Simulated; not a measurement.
# SiO2 (P3_121): H_i (8-fold void), q = +1, part 2 of 2

How does the lattice of SiO2 (P3_121) respond to H_i (8-fold void) at charge +1, and which states lie at the filling edge? The model is a cell of 72 host atoms with 1 H put in.

Plane-wave PAW DFT, r2SCAN; relaxation and single points of a defect supercell at fixed charge in a uniform background.

So far: The starting structure; Relaxing the atoms, r2SCAN.

## Step 2: Relaxing the atoms, r2SCAN (continued)

Level of this step: plane-wave PAW DFT, r2SCAN; relaxation of all atoms of a defect supercell at fixed charge in a uniform background; PAW set soft_1.

Relaxation path:

```tsv
step	energy less that of the first step (eV)	largest force component (eV/Å)
1	0.0000	3.9828
2	-2.0440	2.8995
3	-3.7009	1.5333
4	-4.3879	2.1040
5	-5.4898	2.7588
6	-6.6783	0.7120
7	-6.9229	0.6960
8	-7.0528	0.4205
9	-7.0858	0.2596
10	-7.1013	0.2764
11	-7.1059	0.1108
12	-7.1067	0.0851
13	-7.1074	0.0642
14	-7.1077	0.0227
15	-7.1078	0.0034
```

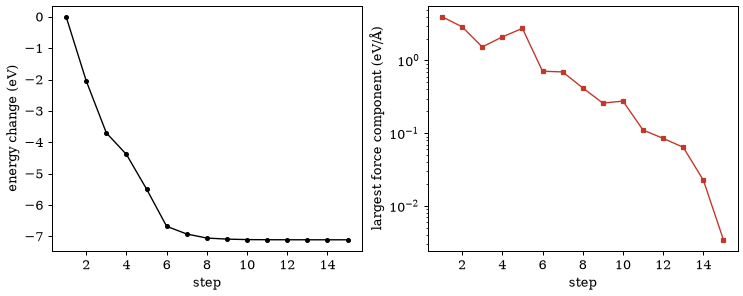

Energy and largest force along the relaxation.

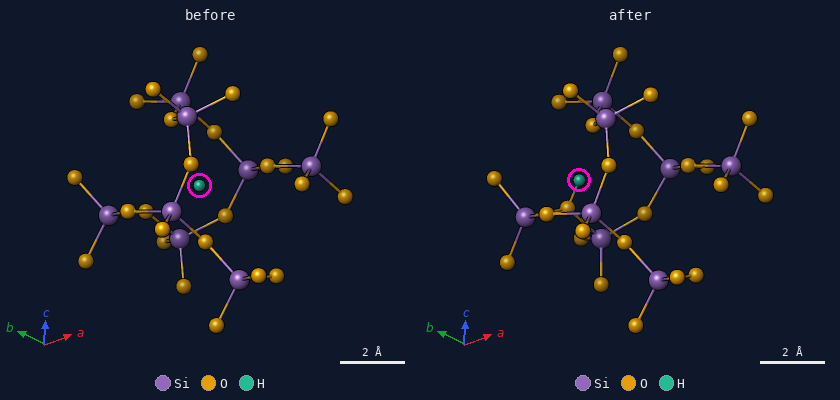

Before and after: the atoms that start within 5 Å of the centre. H73, which moves most, is ringed if it is among them.

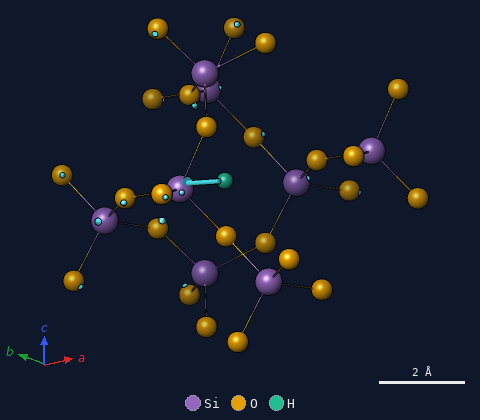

Displacements in the relaxation from the typed sites near the centre, scaled, the mean shift taken out; the longest in the cell stands for 1.52 Å.

The atoms that moved most (Å, from the sites as typed, ahead of the random displacement, the mean shift of all atoms taken out):

```tsv
atom	dx	dy	dz	length
H73	-0.737	1.209	-0.551	1.520
O6	0.056	-0.108	-0.174	0.213
O54	0.055	-0.072	0.187	0.208
Si37	-0.133	-0.104	0.066	0.181
O43	-0.068	-0.123	0.006	0.141
O45	-0.011	0.069	-0.113	0.133
O15	-0.038	0.056	0.113	0.132
O26	0.006	-0.086	0.093	0.126
```

The largest force component ends at 0.0034 eV/Å, within the tolerance of 0.02 eV/Å. The energy fell by 7.11 eV, counted from the randomly displaced start.

Neighbours of H73 at the end:

```tsv
atom	distance (Å)
O54	0.986
O6	2.022
Si37	2.239
Si11	2.340
O13	2.583
Si21	2.627
O5	2.691
O41	2.743
O43	2.749
```

Among the atoms that came to bonding distance: O54–H73 0.99 Å (from 2.26).

## Step 3: Single point

The relaxed structure is kept and the sampling changed to a 2×2×2 shifted mesh. This run also reports how far each state near the gap is spread.

The sampling is now a 2×2×2 shifted mesh.

qp1.point/input.yaml reads:

```yaml
crystal:
  checkpoint: "../qp1.relax.run"
  host: checkpoint
total_charge: 1
basis:
  ecutwfc: 500
  xc_grid: 2
hamiltonian:
  xc: r2scan
  pseudopotentials: { kind: paw, paw: { folder: soft_1 } }
kpoints:
  mp_grid: { grid: [2, 2, 2], shift: [0.5, 0.5, 0.5] }
scf:
  occupations: { method: fermi_dirac, width: 0.01 }
  max_iter: 100
output:
  forces: true
  eigenvalues: true
  charged_corrections:
    epsilon: [2.49, 2.49, 2.52]
    static_epsilon: [4.64, 4.64, 4.86]
    defect_position: [1.0, 0.173454, 0.083333]
  eigenstates: { localisation: true }
  populations: true
  band_densities: [{ bands: [v1, v1] }, { bands: [c1, c1] }]
  write_density: true
  write_potential: true
  volumetric_format: npy
  elf: true
checkpoint:
  read: "../qp1.relax.run"
  write: "../qp1.point.run"
  compress: false
  write_wavefunctions: false
  write_every: 100000
```

Run with:

```
> dft run input.yaml --threads 4 --pin off --max-ram 15073MiB --backend cpu --events-out ev --progress --plain --runs-dir out
```

Numbers of over 12 decimals in the logs are rounded to 6 here.

Output:

```text
[...]
crystal.checkpoint: the structure is that of <dir>, a `relax` run, at its step 15: its result, under r2scan at a charge of 1 e; 73 atoms read, 0 with a starting moment; crystal.structure_sha256 for this input is
[...]
Crystal: 73 atoms, lattice volume = 908.797 Å³
Basis set: ecut = 500 eV, 23025 PW (Γ), exchange–correlation on 144×144×160 points (8 copies of the dense FFT grid, shifted against one another)
Bands: 265, of which v1, the nominal top of the filled ones, is band 192 counted from 1 (191 counted from 0)
Symmetry: 1 space group operations
[...]
k-points: 4 of 8 (time reversal used)
[...]
Stability of the state it starts from, as read at its close in the unpolarized treatment: not read negative (Ritz values of 1 − χ₀K, real part plus size of imaginary part, from 0.96 to 1.3, by its mixing steps under no symmetry)
[...]
SCF iter   4: F=-42742.548013 eV  HF=-42742.548013 eV  |F-HF|=8.85e-9  |Δ(HF+E_count)|=   6.72e-8  Δρ=1.76e-6  dr2=2.76e-8  dr2_τ=1.09e-9  ethr=2.60e-11  ⟨swp⟩=12.5  Hψ=8951  notcnv=0
SCF 1 converged in 4 iterations: F = -42742.548013 eV  dr2 = 2.76e-8
[...]
SCF converged after 4 iterations
Free energy (F): -42742.548013 eV
[...]
Internal energy: -42742.548013 eV  (E = F + TS)
E sigma→0 (E₀):  -42742.548013 eV
Fermi energy:    5.463880 eV
[...]
--- Forces (eV/Å), atoms counted from 1 ---
  atom   1  Si    -0.00059685    -0.00068314     0.00260092
  atom   2  Si    -0.00218800    -0.00212207    -0.00494776
  [... 3 atoms left out ...]
  atom   6  O     -0.00041427     0.00796464     0.00085153
  atom   7  O     -0.00370277     0.00150143    -0.00502241
  [... 5 atoms left out ...]
  atom  13  O      0.00115990    -0.00159957     0.00268841
  [... 25 atoms left out ...]
  atom  39  Si    -0.00088637     0.00042278    -0.00058623
  [... 4 atoms left out ...]
  atom  44  O      0.00655783     0.00250670     0.00118223
  [... 9 atoms left out ...]
  atom  54  O      0.00142586     0.00049096     0.00343798
  [... 4 atoms left out ...]
  atom  59  O      0.00118678    -0.00192066    -0.00125000
  [... 13 atoms left out ...]
  atom  73  H      0.00068353    -0.00066754    -0.00238956
  max |Σ_I F_I| component: 2.07e-3 eV/Å
[...]
F Makov-Payne    = n/a  (the rows are of the electrons' constant alone; dft place-levels tells what screens the charge)
[...]
--- Band table (eV) ---
[...]
[... further k-points left out ...]
--- Löwdin populations: 73 sites ---
  site symbol       q [e]
     0     Si      2.1969
     1     Si      2.1948
  [... 3 atoms left out ...]
     5      O      6.7979
     6      O      6.7874
  [... 5 atoms left out ...]
    12      O      6.7818
  [... 25 atoms left out ...]
    38     Si      2.1944
  [... 4 atoms left out ...]
    43      O      6.7856
  [... 9 atoms left out ...]
    53      O      6.6489
  [... 4 atoms left out ...]
    58      O      6.7914
  [... 13 atoms left out ...]
    72      H      0.5673
  spilling = 0.013553 (of n_electrons = 384.000000)
--- Band densities, each state counted as filled ---
  window                                       electrons  max residual (eV)  cut levels
  bands: [v1, v1]                               2.000000             3.1e-9           0
  bands: [c1, c1]                               2.000000             7.6e-5           0
```

The job ended after 1.9 min (4 threads of Arm Neoverse V1, shared host; peak memory 5.4 GiB; 7.3 min of CPU time).

Under r2SCAN at a 2×2×2 shifted mesh the largest force component on this structure is 0.01 eV/Å.

From eigenstates.tsv, first k-point; energies on the run's zero. The participation number counts the atoms that a state is spread over, of 73; bands count from 0.

```tsv
spin	band	energy (eV)	occupation	participation	largest share on	share
both	186	1.940	2.00	39.8	O23	0.05
both	187	1.962	2.00	33.7	O27	0.06
both	188	1.992	2.00	29.0	O32	0.07
both	189	2.019	2.00	32.4	O4	0.06
both	190	2.072	2.00	29.4	O50	0.07
both	191	2.093	2.00	27.0	O24	0.07
both	192	9.167	0.00	29.1	H73	0.12
both	193	9.854	0.00	46.7	H73	0.07
both	194	10.153	0.00	50.8	O18	0.04
both	195	10.349	0.00	53.9	O45	0.03
both	196	10.750	0.00	51.3	O27	0.04
```

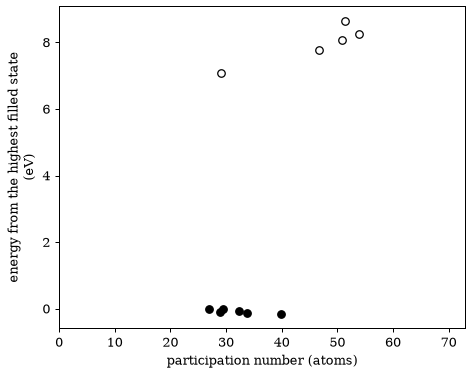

States next to the filling edge at the first k-point: energy against spread. Filled marks are occupied, open marks empty.

Under r2SCAN at the first k-point of a 2×2×2 shifted mesh, the highest filled state is spread over 27 of 73 atoms, and the lowest empty one, 7.07 eV above it, is spread over 29 of 73 atoms.

Löwdin populations of the atoms near the centre, and their excess over far atoms of the same element, which can also hold differences between inequivalent host sites (the log counts sites from 0):

```tsv
atom	distance from the centre (Å)	electrons	excess
H73	1.52	0.567	-
O6	2.06	6.798	0.011
O54	2.07	6.649	-0.138
O59	2.30	6.791	0.004
O7	2.33	6.787	0.000
O13	2.35	6.782	-0.006
O44	2.41	6.786	-0.002
Si1	2.55	2.197	0.004
```

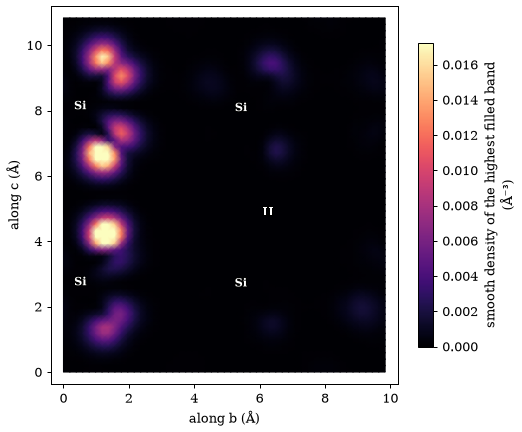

Smooth density of the highest filled band in the bc plane at fractional x = 0.000, through the centre, with atoms of Si and H within 0.45 Å of it.

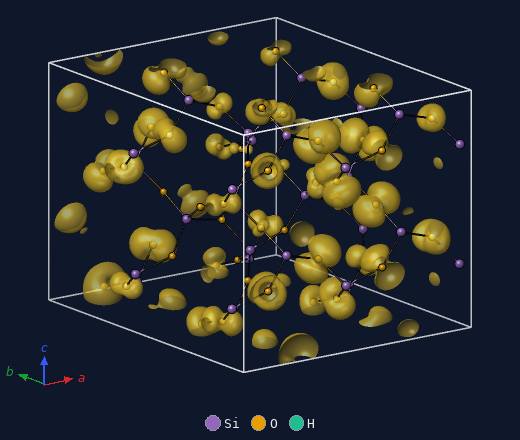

Surface of smooth density of the highest filled band = 0.0084 Å⁻³, which holds about 70 % of the integral of its size. H lies hidden behind other atoms in this view.

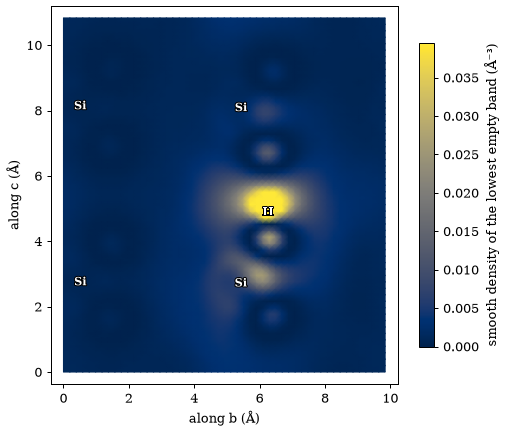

Smooth density of the lowest empty band in the bc plane at fractional x = 0.000, through the centre, with atoms of Si and H within 0.45 Å of it.

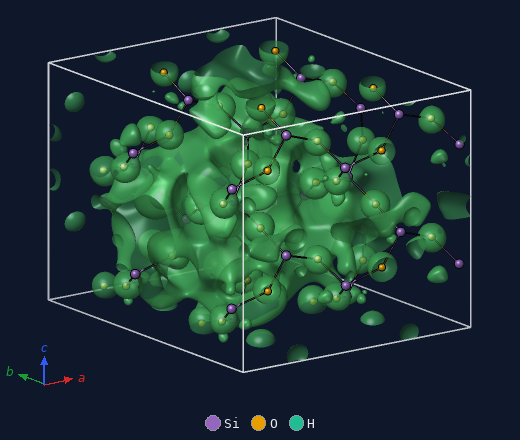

Surface of smooth density of the lowest empty band = 0.0019 Å⁻³, which holds about 70 % of the integral of its size. H lies hidden behind other atoms in this view.

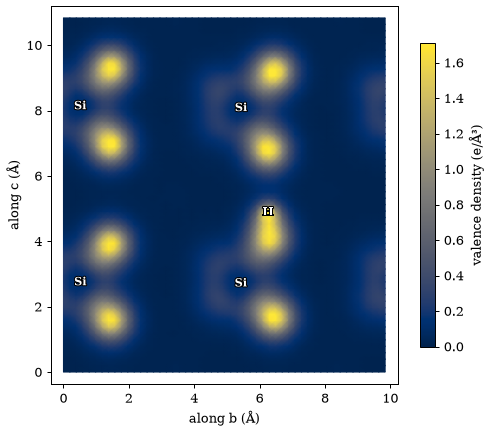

Valence density in the bc plane at fractional x = 0.000, through the centre, with atoms of Si and H within 0.45 Å of it. It is the smooth field of the valence electrons, not physical close to the nuclei.

From the caveats of place-levels on the r2SCAN run of this state at a 2×2×2 shifted mesh, each cut to its opening words:

- charge +1: it parts from the run at its places by a charge that spreads by about 2.5 Å along one vector (1.5 Å or more is wide), by its potential at epsilon [2.49, 2.49, [...]
- charge +1: its displacements don't fall off away from the defect: farther atoms stand 0.07 Å off the host's places

## Step 4: What came out

```
charge                                                                 : +1
total moment                                                           : none, the run has no spin polarisation
energy gained in the first finished relaxation of this state as set up : 7.11 eV, from the start as set up
largest displacement from the places given at the start                : 1.52 Å
neighbours of H73                                                      : O 0.99, O 2.02, Si 2.24, Si 2.34, O 2.58, Si 2.63 Å
highest filled state at the first k-point                              : spread over 27 of 73 atoms
lowest empty state at the first k-point                                : 7.07 eV above it, spread over 29 of 73 atoms
```

In words: At charge +1 the cell relaxes by 7.11 eV from its start (a figure that depends in part on that start) in its first finished relaxation; after the last one (r2SCAN) atoms stand up to 1.52 Å from the places given at the start; at the first k-point the highest filled state is spread over 27 of 73 atoms and the lowest empty one lies 7.07 eV above it. place-levels (r2SCAN) holds charge +1 at 0 μB, and puts (+1/0) at 4.39 eV (no change of the lowest state) above the valence top, with a gap of 6.60 eV. The energy fell by 7.108 eV from the randomly displaced start; against the sites as typed, H73 ends farthest off, by 1.52 Å, once the mean shift is taken out. H73 ends 1.52 Å from where it was put, so the defect's name tells the start alone. Against a neutral run at the same places, place-levels reads the difference in charge as wide (2.49 Å where it is widest against the cell, wide from 1.48 Å); the carrier so read can be that of either run. Limits: r2SCAN makes the gap too small and tends to spread out bound carriers.

[Logs are printed without paths, hosts, clocks, repeated set-up lines and the standing remarks that a program may print on its own settings, such as how far it seeks lower states.]

[Hosts, paths, dates, database ids (printed as entryN), source tags and the programs' standing remarks are cut or masked in the printed files.]

[A defect's name tells the site on which it was built; relaxed atoms can leave that site.]

[For some hosts the program warned that the k-mesh of the response run may be too coarse for force constants and the static dielectric constant; such warnings are not shown here.]
